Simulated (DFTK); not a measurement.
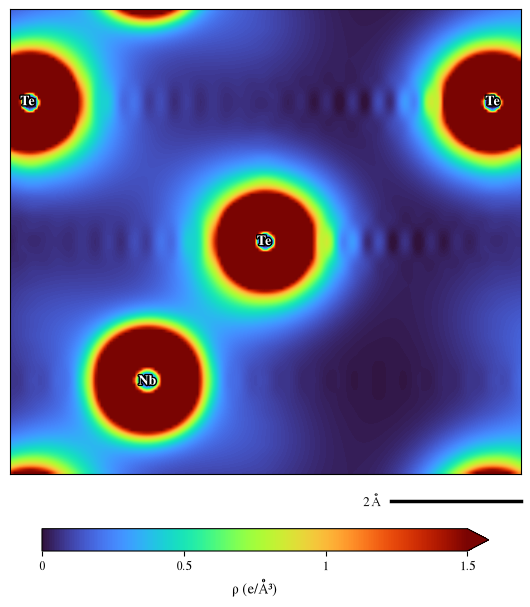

NbTe₂. Valence pseudo-density on the (110) plane of the conventional cell.

Space group P-3m1; a structure from a database of computed crystals, not necessarily the ambient phase.

All numbers below come from Kohn-Sham DFT of a periodic cell, PBE, dojo.nc.sr.PBE.v0_4_1.standard.upf in DFTK 0.8.2.

In a pseudopotential calculation such maps are meaningful between the atoms, not at the nuclei.

What does the map show?

- The plane passes through Te and Nb nuclei.
- Nb–Te (2.81 Å): the density is about 0.38 e/Å³ at the midpoint.
- The density dies away to nearly zero in the voids.

A run of the PBE single point behind this (3 atoms in its input) took 10 min (wall time) on one thread of Intel Xeon Platinum 8259CL (Skylake/Cascade Lake). Command: `julia --threads=1 run.jl`. The host was shared, so the time is rough.
